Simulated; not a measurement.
# Polarisability and absorbance of two-dimensional SiO2 (model structure)

Wanted: the polarisability per area and the absorbance of a SiO2 (model structure) sheet. The structure is a model built here, which may or may not match a known phase.

Method: DFT, PBE, plane-wave PAW, default files, scalar-relativistic, independent-particle optical response without local fields.

## 1. Set-up

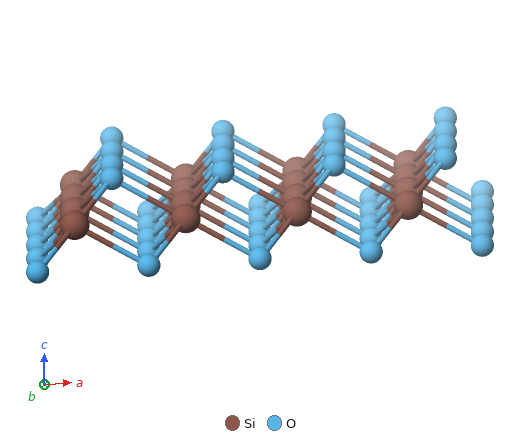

Start, viewed nearly edge on; silicon brown, oxygen blue. 4×4×1 cells are drawn. Bonds to atoms that aren't drawn are left out. Some periodic images of atoms are drawn too.

The cell holds 3 atoms: 1 Si and 2 O. Its edges and angles: a = 2.933 Å, b = 2.933 Å, c = 27.484 Å, α = 90.0°, β = 90.0°, γ = 60.0°. All Sn replaced by Si in a single layer of SnO2. Vacuum lies along c. The height across the vacuum is the one that the program set for its solve, not the one typed.

## 2. Relaxation

The structure was built or cut out here, so it is relaxed before any spectrum is computed.

This step: DFT, PBE, plane-wave PAW, default files, scalar-relativistic, relaxation.

Contents of input.yaml:

```yaml
crystal:
  lattice:
    - [2.93344264, 0.0, 0.0]
    - [1.46672132, 2.54043585, 0.0]
    - [0.0, 0.0, 18.03074667]
  atoms:
    - { symbol: Si, position: [0.33333333, 0.33333333, 0.5] }
    - { symbol: O, position: [0.0, 0.0, 0.44892309] }
    - { symbol: O, position: [0.66666667, 0.66666667, 0.55107691] }
  periodic: [true, true, false]
kpoints:
  mp_grid: { grid: [10, 10, 1] }
scf:
  occupations: { method: fermi_dirac, width: 0.05 }
hamiltonian:
  xc: pbe
  pseudopotentials: { kind: paw }
output:
  forces: true
  stress: true
relax:
  f_tol: 0.02
  max_steps: 50
  cell: {}
```

Run with:

```sh
$ dft run input.yaml --threads 4 --pin off --max-ram 8192MiB --backend cpu --events-out ev --progress --plain --runs-dir out
```

Numbers of over 12 decimals in the logs are rounded to 6 here.

Output:

```text
Warning: crystal.periodic: the lattice vector that does not repeat stood 0.000° off the slab's normal, 18.031 Å along it as the deck builds it. The run solves the slab on a vector along the normal, 27.484 Å long, with every atom where it was (on the deck's vector they left 16.19 Å outside them, and the widest stretch free of ions among them is 0.92 Å). A fractional position that the run reports is one of the run's ce [...]
crystal.periodic: the lattice vector that does not repeat stood 0.000° off the slab's normal, 18.031 Å along it as the deck builds it. The run solves the slab on a vector along the normal, 27.484 Å long, with every atom where it was (on the deck's vector they left 16.19 Å outside them, and the widest stretch free of ions among them is 0.92 Å). A fractional position that the run reports is one of the run's cell, which [...]
Engine: dft, x86_64-unknown-linux-gnu
Pseudopotentials: kind: paw
Pseudopotential: Si, paw, valence charge 4, recommended cutoff 420 eV (normal), Si.paw
Pseudopotential: O, paw, valence charge 6, recommended cutoff 420 eV (normal), O.paw
Functional definition: PBE
  parameter kappa = 0.804
  parameter beta = 0.066725
  exchange = pbe_x(kappa = kappa, mu = beta*pi^2/3)
  correlation = pbe_c(beta = beta)
Crystal: 3 atoms, lattice volume = 204.816 Å³
Basis set: ecut = 420 eV, 3943 PW (Γ), exchange–correlation on 40×40×384 points (8 copies of the dense FFT grid, shifted against one another)
Bands: 12, of which v1, the nominal top of the filled ones, is band 8 counted from 1 (7 counted from 0)
Symmetry: 12 space group operations
Space group: P-3m1 (ITA 164), of the structure as read, at distance tolerance 5.9e-5 Å
k-points: 14 of 100
Non-local potential: Si, projectors of the file, l = 0: 2, l = 1: 2, l = 2: 2
Non-local potential: O, projectors of the file, l = 0: 2, l = 1: 2, l = 2: 1
PAW form: soft (Blöchl's): semilocal exchange-correlation on the pseudo side does not see the compensation charge
PAW one-centre angular grid: Si, 110 points (default); XC on 64 Gauss nodes
PAW one-centre angular grid: O, 110 points (default); XC on 64 Gauss nodes
Initial density: superposition of atomic densities (neutral atoms: chi_scale 0, normalization atom), corrected by the library's trained network
Initial wavefunctions: pseudopotential atomic-orbital guess
Functional: x = pbe(κ = 0.804, μ = 0.219515), c = pbe(β = 0.066725)
SCF iter   1: F=—  HF=-1772.386972 eV  |F-HF|=—  |Δ(HF+E_count)|=         —  Δρ=1.40e-3  dr2=3.54e-3  ethr=1.77e-3  ⟨swp⟩=12.4  Hψ=1850  notcnv=0
preconditioner: auto → none  [insulator: Δε(μ)=3.849 eV  Ē_g=15.576 eV  σ=0.050 eV  W_gap=1.00  n_scr=14 (ndim 8)  ℏωp=10.4 eV  f_vac=0.816  D(μ)=0.00/eV (n_scr^D=0)  ε∞_Penn≈1.4]
SCF iter   2: F=—  HF=-1772.386881 eV  |F-HF|=—  |Δ(HF+E_count)|=   9.12e-5  Δρ=7.60e-4  dr2=5.83e-4  ethr=2.21e-5  ⟨swp⟩=4.1  Hψ=609  notcnv=0
SCF iter   3: F=—  HF=-1772.387030 eV  |F-HF|=—  |Δ(HF+E_count)|=   1.49e-4  Δρ=3.09e-4  dr2=9.92e-5  ethr=3.65e-6  ⟨swp⟩=2.8  Hψ=358  notcnv=0
SCF iter   4: F=—  HF=-1772.387354 eV  |F-HF|=—  |Δ(HF+E_count)|=   3.24e-4  Δρ=1.09e-4  dr2=1.46e-5  ethr=6.20e-7  ⟨swp⟩=3.4  Hψ=381  notcnv=0
SCF iter   5: F=—  HF=-1772.387417 eV  |F-HF|=—  |Δ(HF+E_count)|=   6.34e-5  Δρ=2.11e-5  dr2=5.01e-7  ethr=9.11e-8  ⟨swp⟩=3.9  Hψ=425  notcnv=0
SCF iter   6: F=-1772.387420 eV  HF=-1772.387420 eV  |F-HF|=5.45e-8  |Δ(HF+E_count)|=   3.21e-6  Δρ=2.87e-6  dr2=6.76e-9  ethr=6.25e-10  ⟨swp⟩=7.9  Hψ=926  notcnv=0
SCF 1 converged in 6 iterations: F = -1772.387420 eV  dr2 = 6.76e-9
  greatest PAW one-centre occupation: 0.863 electrons in one spin orbital (limit 2), on the O atom at site 2 (counted from 0), in its partial waves of l = 0
relax step   1: F+E_penalty+E_count = -1772.38742047 eV  Δ(F+E_penalty+E_count) = +0.000e0 eV  max|allowed force component| = 1.293e0 eV/Å  Δτ_max = 0.0000 Å  P = -18.058 N/m  Ω = 204.816 Å³  fix = [c, alpha, beta]  reactions: c +0.000 N/m  (6 SCF iters, dr2 threshold 1.00e-7 eV, accepted)
Crystal: 3 atoms, lattice volume = 187.087 Å³
Basis set: ecut = 420 eV, 3679 PW (Γ), exchange–correlation on 40×40×384 points (8 copies of the dense FFT grid, shifted against one another)
Initial density: handed on by an earlier stage of this run
Initial wavefunctions: those handed on with the density
iter 1 solved again at ethr=3.15e-4 eV; its pass at ethr=3.10e-3 eV (dr2=5.04e-2 eV) is discarded
SCF iter   1: F=—  HF=-1772.909811 eV  |F-HF|=—  |Δ(HF+E_count)|=         —  Δρ=5.70e-3  dr2=5.07e-2  ethr=3.15e-4  ⟨swp⟩=3.1  Hψ=1883  notcnv=0
preconditioner: auto → none  [insulator: Δε(μ)=5.284 eV  Ē_g=16.685 eV  σ=0.050 eV  W_gap=1.00  n_scr=14 (ndim 8)  ℏωp=10.9 eV  f_vac=0.809  D(μ)=0.00/eV (n_scr^D=0)  ε∞_Penn≈1.4]
SCF iter   2: F=—  HF=-1772.900069 eV  |F-HF|=—  |Δ(HF+E_count)|=   9.74e-3  Δρ=3.29e-3  dr2=1.06e-2  ethr=3.15e-4  ⟨swp⟩=3.3  Hψ=390  notcnv=0
SCF iter   3: F=—  HF=-1772.897446 eV  |F-HF|=—  |Δ(HF+E_count)|=   2.62e-3  Δρ=1.22e-3  dr2=1.38e-3  ethr=6.61e-5  ⟨swp⟩=3.2  Hψ=391  notcnv=0
SCF iter   4: F=—  HF=-1772.897420 eV  |F-HF|=—  |Δ(HF+E_count)|=   2.67e-5  Δρ=2.13e-4  dr2=4.32e-5  ethr=8.60e-6  ⟨swp⟩=2.8  Hψ=332  notcnv=0
SCF iter   5: F=—  HF=-1772.897529 eV  |F-HF|=—  |Δ(HF+E_count)|=   1.10e-4  Δρ=3.90e-5  dr2=1.55e-6  ethr=2.70e-7  ⟨swp⟩=2.9  Hψ=350  notcnv=0
SCF iter   6: F=-1772.897530 eV  HF=-1772.897530 eV  |F-HF|=4.82e-9  |Δ(HF+E_count)|=   8.88e-7  Δρ=7.28e-6  dr2=4.28e-8  ethr=1.87e-9  ⟨swp⟩=8.1  Hψ=930  notcnv=0
SCF 2 converged in 6 iterations: F = -1772.897530 eV  dr2 = 4.28e-8
  greatest PAW one-centre occupation: 0.865 electrons in one spin orbital (limit 2), on the O atom at site 2 (counted from 0), in its partial waves of l = 0
relax step   2: F+E_penalty+E_count = -1772.89753014 eV  Δ(F+E_penalty+E_count) = -5.101e-1 eV  max|allowed force component| = 1.532e0 eV/Å  Δτ_max = 0.0356 Å  P = -11.013 N/m  Ω = 187.087 Å³  energy of the carried Pulay correction = +1.322e-2 eV  fix = [c, alpha, beta]  reactions: c -0.000 N/m  (6 SCF iters, dr2 threshold 3.00e-7 eV, accepted)
Crystal: 3 atoms, lattice volume = 168.492 Å³
Basis set: ecut = 420 eV, 3385 PW (Γ), exchange–correlation on 40×40×384 points (8 copies of the dense FFT grid, shifted against one another)
iter 1 solved again at ethr=2.54e-3 eV; its pass at ethr=3.10e-3 eV (dr2=4.07e-1 eV) is discarded
SCF iter   1: F=—  HF=-1773.196872 eV  |F-HF|=—  |Δ(HF+E_count)|=         —  Δρ=1.73e-2  dr2=4.08e-1  ethr=2.54e-3  ⟨swp⟩=1.1  Hψ=1924  notcnv=0
preconditioner: auto → none  [insulator: Δε(μ)=7.462 eV  Ē_g=18.940 eV  σ=0.050 eV  W_gap=1.00  n_scr=16 (ndim 8)  ℏωp=11.4 eV  f_vac=0.814  D(μ)=0.00/eV (n_scr^D=0)  ε∞_Penn≈1.4]
SCF iter   2: F=—  HF=-1773.046006 eV  |F-HF|=—  |Δ(HF+E_count)|=   1.51e-1  Δρ=4.49e-3  dr2=1.56e-2  ethr=2.54e-3  ⟨swp⟩=5.4  Hψ=605  notcnv=0
SCF iter   3: F=—  HF=-1773.043951 eV  |F-HF|=—  |Δ(HF+E_count)|=   2.05e-3  Δρ=1.83e-3  dr2=1.69e-3  ethr=9.76e-5  ⟨swp⟩=3.7  Hψ=505  notcnv=0
SCF iter   4: F=—  HF=-1773.044344 eV  |F-HF|=—  |Δ(HF+E_count)|=   3.93e-4  Δρ=6.99e-4  dr2=2.47e-4  ethr=1.06e-5  ⟨swp⟩=2.6  Hψ=302  notcnv=0
SCF iter   5: F=—  HF=-1773.044460 eV  |F-HF|=—  |Δ(HF+E_count)|=   1.16e-4  Δρ=6.44e-5  dr2=4.89e-6  ethr=1.54e-6  ⟨swp⟩=3.6  Hψ=394  notcnv=0
SCF iter   6: F=—  HF=-1773.044459 eV  |F-HF|=—  |Δ(HF+E_count)|=   5.40e-7  Δρ=3.06e-5  dr2=8.66e-7  ethr=1.87e-9  ⟨swp⟩=9.1  Hψ=1063  notcnv=0
SCF iter   7: F=-1773.044459 eV  HF=-1773.044459 eV  |F-HF|=7.93e-8  |Δ(HF+E_count)|=   2.26e-7  Δρ=1.05e-5  dr2=1.02e-7  ethr=1.87e-9  ⟨swp⟩=6.7  Hψ=778  notcnv=0
SCF 3 converged in 7 iterations: F = -1773.044459 eV  dr2 = 1.02e-7
  greatest PAW one-centre occupation: 0.867 electrons in one spin orbital (limit 2), on the O atom at site 2 (counted from 0), in its partial waves of l = 0
relax step   3: F+E_penalty+E_count = -1773.04445874 eV  Δ(F+E_penalty+E_count) = -1.469e-1 eV  max|allowed force component| = 1.678e0 eV/Å  Δτ_max = 0.0862 Å  P = +7.973 N/m  Ω = 168.492 Å³  energy of the carried Pulay correction = +2.843e-2 eV  fix = [c, alpha, beta]  reactions: c +0.000 N/m  (7 SCF iters, dr2 threshold 3.00e-7 eV, accepted)
[...]
relax step   4: F+E_penalty+E_count = -1773.15264277 eV  Δ(F+E_penalty+E_count) = -1.082e-1 eV  max|allowed force component| = 2.848e-1 eV/Å  Δτ_max = 0.0534 Å  P = -1.289 N/m  Ω = 174.724 Å³  energy of the carried Pulay correction = +2.317e-2 eV  fix = [c, alpha, beta]  reactions: c -0.000 N/m  (6 SCF iters, dr2 threshold 3.00e-7 eV, accepted)
[...]
relax step   5: F+E_penalty+E_count = -1773.15740806 eV  Δ(F+E_penalty+E_count) = -4.765e-3 eV  max|allowed force component| = 2.480e-2 eV/Å  Δτ_max = 0.0096 Å  P = +0.032 N/m  Ω = 173.739 Å³  energy of the carried Pulay correction = +2.399e-2 eV  fix = [c, alpha, beta]  reactions: c +0.000 N/m  (5 SCF iters, dr2 threshold 3.00e-7 eV, accepted)
[...]
relax step   6: F+E_penalty+E_count = -1773.15745729 eV  Δ(F+E_penalty+E_count) = -4.922e-5 eV  max|allowed force component| = 1.443e-3 eV/Å  Δτ_max = 0.0010 Å  P = +0.008 N/m  Ω = 173.707 Å³  energy of the carried Pulay correction = +2.401e-2 eV  fix = [c, alpha, beta]  reactions: c +0.000 N/m  (4 SCF iters, dr2 threshold 3.84e-8 eV, accepted)
[...]
relax step   7: F+E_penalty+E_count = -1773.14853747 eV  Δ(F+E_penalty+E_count) = +8.920e-3 eV  max|allowed force component| = 5.526e-3 eV/Å  Δτ_max = 0.0000 Å  P = -0.334 N/m  Ω = 173.707 Å³  fix = [c, alpha, beta]  reactions: c -0.000 N/m  stress off target by 3.34e-1 N/m on what of the cell is left free  SCF on the basis re-selected at this cell (its energy is not comparable with the rows above)  (7 SCF iters)
[...]
relax step   8: F+E_penalty+E_count = -1773.14904032 eV  Δ(F+E_penalty+E_count) = -5.028e-4 eV  max|allowed force component| = 1.904e-3 eV/Å  Δτ_max = 0.0007 Å  P = +0.012 N/m  Ω = 173.286 Å³  energy of the carried Pulay correction = +3.545e-4 eV  fix = [c, alpha, beta]  reactions: c +0.000 N/m  (4 SCF iters, dr2 threshold 1.99e-7 eV, accepted)
iter 1 solved again at ethr=4.39e-7 eV; its pass at ethr=3.10e-3 eV (dr2=7.03e-5 eV) is discarded
SCF iter   1: F=—  HF=-1773.148600 eV  |F-HF|=—  |Δ(HF+E_count)|=         —  Δρ=1.35e-5  dr2=8.68e-8  ethr=4.39e-7  ⟨swp⟩=5.8  Hψ=3038  notcnv=0
eigensolver tolerance schedule: the retry pair's looser diagonalisation over-reported the residual by 809.26 of it (diagonalisation noise at 0.13 of the residual, at the tolerance the schedule requests for it); recorded, not acted on — ethr = c·dr2/N_el stays at c = 1.0e-1
preconditioner: auto → none  [insulator: Δε(μ)=6.614 eV  Ē_g=17.796 eV  σ=0.050 eV  W_gap=1.00  n_scr=16 (ndim 8)  ℏωp=11.3 eV  f_vac=0.814  D(μ)=0.00/eV (n_scr^D=0)  ε∞_Penn≈1.4]
SCF iter   2: F=—  HF=-1773.148658 eV  |F-HF|=—  |Δ(HF+E_count)|=   5.86e-5  Δρ=6.96e-6  dr2=2.23e-8  ethr=5.42e-10  ⟨swp⟩=4.4  Hψ=489  notcnv=0
SCF iter   3: F=—  HF=-1773.148658 eV  |F-HF|=—  |Δ(HF+E_count)|=   9.77e-9  Δρ=1.31e-6  dr2=2.46e-9  ethr=1.39e-10  ⟨swp⟩=3.1  Hψ=360  notcnv=0
SCF iter   4: F=—  HF=-1773.148658 eV  |F-HF|=—  |Δ(HF+E_count)|=  7.98e-10  Δρ=3.53e-7  dr2=1.63e-10  ethr=1.54e-11  ⟨swp⟩=3.0  Hψ=353  notcnv=0
SCF iter   5: F=—  HF=-1773.148658 eV  |F-HF|=—  |Δ(HF+E_count)|=  1.55e-11  Δρ=1.63e-7  dr2=4.65e-11  ethr=1.00e-12  ⟨swp⟩=11.3  Hψ=1245  notcnv=0
SCF iter   6: F=-1773.148658 eV  HF=-1773.148658 eV  |F-HF|=9.09e-12  |Δ(HF+E_count)|=  1.18e-11  Δρ=6.29e-8  dr2=5.32e-12  ethr=1.00e-12  ⟨swp⟩=9.8  Hψ=1100  notcnv=0
SCF 9 converged in 6 iterations: F = -1773.148658 eV  dr2 = 5.32e-12
relax step   9: F+E_penalty+E_count = -1773.14865818 eV  Δ(F+E_penalty+E_count) = +3.821e-4 eV  max|allowed force component| = 1.839e-3 eV/Å  Δτ_max = 0.0000 Å  P = +0.004 N/m  Ω = 173.286 Å³  fix = [c, alpha, beta]  reactions: c +0.000 N/m  stress off target by 3.68e-3 N/m on what of the cell is left free  SCF on the basis re-selected at this cell (its energy is not comparable with the rows above)  (6 SCF iters)
basis re-selected at this cell: Δ(F+E_penalty+E_count) = +3.821e-4 eV, ΔP = -0.008 N/m vs the last step (what re-selecting the basis moved, of the pressure what is left beyond the Pulay correction that the steps carried, after the strain that the cell walked since its last selection, with what the two solves' SCF thresholds leave and, on support functions, any second-order correction that the steps lacked; it is no m [...]
SCF converged after 6 iterations
Free energy (F): -1773.148658 eV
Harris-Foulkes:  -1773.148658 eV  (|F-HF|=9.09e-12)
Internal energy: -1773.148658 eV  (E = F + TS)
E sigma→0 (E₀):  -1773.148658 eV
Fermi energy:    -5.601620 eV
--- Per-component energies (eV) ---
  E_band       = -254.069966
  E_kinetic    = 403.954128
  E_local      = -22044.432911  (includes V_loc(G=0)·N_el)
  E_nonlocal   = 117.822489
  E_hartree    = 10791.471212
  E_xc         = -205.699708
  E_vxc        = -239.304443  (∫ρ·V_xc dr)
  E_paw        = -829.782181  (= ΣΔE_a)
  E_vpaw       = -75.056820  (= ΣTr[D̂ρ^β])
  E_aug_tail   = 0.005046  (compensation charges beyond the density's cutoff)
  E_ewald      = 9993.513266
  E_smearing   = -0.000000  (= −TS)
  E_closure    = -0.000000  (closes the sum)
  Σ components = -1773.148658   (vs F -1773.148658, Δ=0.00e0)
--- Forces (eV/Å), atoms counted from 1 ---
  atom   1  Si    -0.00000000    -0.00000000     0.00000000
  atom   2  O      0.00000000     0.00000000     0.00183893
  atom   3  O     -0.00000000    -0.00000000    -0.00183893
  max |Σ_I F_I| component: 1.85e-17 eV/Å
--- 2D stress c σ (N/m, compression-positive) ---
        0.003684       0.000000       0.000000
        0.000000       0.003684       0.000000
        0.000000       0.000000       0.000000
  P = ½ c Tr σ = 0.0037 N/m
--- Relaxed structure (7 steps of the walk, 7 accepted, 2 SCFs on fresh bases) ---
  F+E_penalty+E_count = -1773.14865818 eV   max|allowed force component| = 1.839e-3 eV/Å   (the final SCF, on the basis selected at the relaxed cell)
  cell:  # Å, volume = 173.2862 Å³
    - [2.698225, 0.0, 0]
    - [1.349112, 2.336731, 0]
    - [0, 0, 27.483819]
  atoms:
    - { symbol: Si, position: [0.333333, 0.333333, 0.328025] }
    - { symbol: O, position: [0, 0, 0.294701] }
    - { symbol: O, position: [0.666667, 0.666667, 0.361348] }
```

It took 14 s on 4 threads of Intel Xeon Platinum 8375C at 2.90GHz (Ice Lake), shared host; peak memory 0.43 GiB.

With the open boundary the program solves in a cell lengthened to 27.5 Å along the normal; volumes below are of that cell.

The steps of the relaxation:

```tsv
step	energy less that of the first step (eV)	largest force component (eV/Å)	volume (Å³)
1	0.0000	1.2931	204.82
2	-0.5101	1.5324	187.09
3	-0.6570	1.6783	168.49
4	-0.7652	0.2848	174.72
5	-0.7700	0.0248	173.74
6	-0.7700	0.0014	173.71
7*	-0.7611	0.0055	173.71
8	-0.7616	0.0019	173.29
9*	-0.7612	0.0018	173.29
```

Relaxation steps marked * repeat the geometry before them on a plane-wave basis chosen anew for their cell, so energy and pressure can jump there.

The run keeps the 12 symmetry operations that it works with, so distortions that break them were not tested.

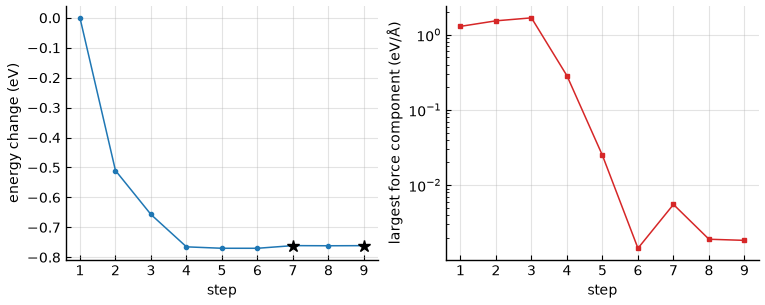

Energy and largest force along the relaxation. Stars mark steps on a basis chosen anew.

```tsv
cell as run	before	after	change
a (Å)	2.933	2.698	-8.0 %
b (Å)	2.933	2.698	-8.0 %
```

The relaxed structure:

```xyz
3
Lattice="2.6982 0.0000 0.0000 1.3491 2.3367 0.0000 0.0000 0.0000 27.4838" Properties=species:S:1:pos:R:3
Si    1.3491    0.7789    9.0154
O     0.0000    0.0000    8.0995
O     2.6982    1.5578    9.9312
```

The relaxation ends with a largest force component of 0.0018 eV/Å.

(Part 1 of 2 ends here.)

[Logs are printed without paths, hosts, clocks, repeated set-up lines and the standing remarks that a program may print on its own settings, such as how far it seeks lower states.]

[Hosts, paths, dates, database ids (printed as entryN), source tags and the programs' standing remarks are cut or masked in the printed files.]
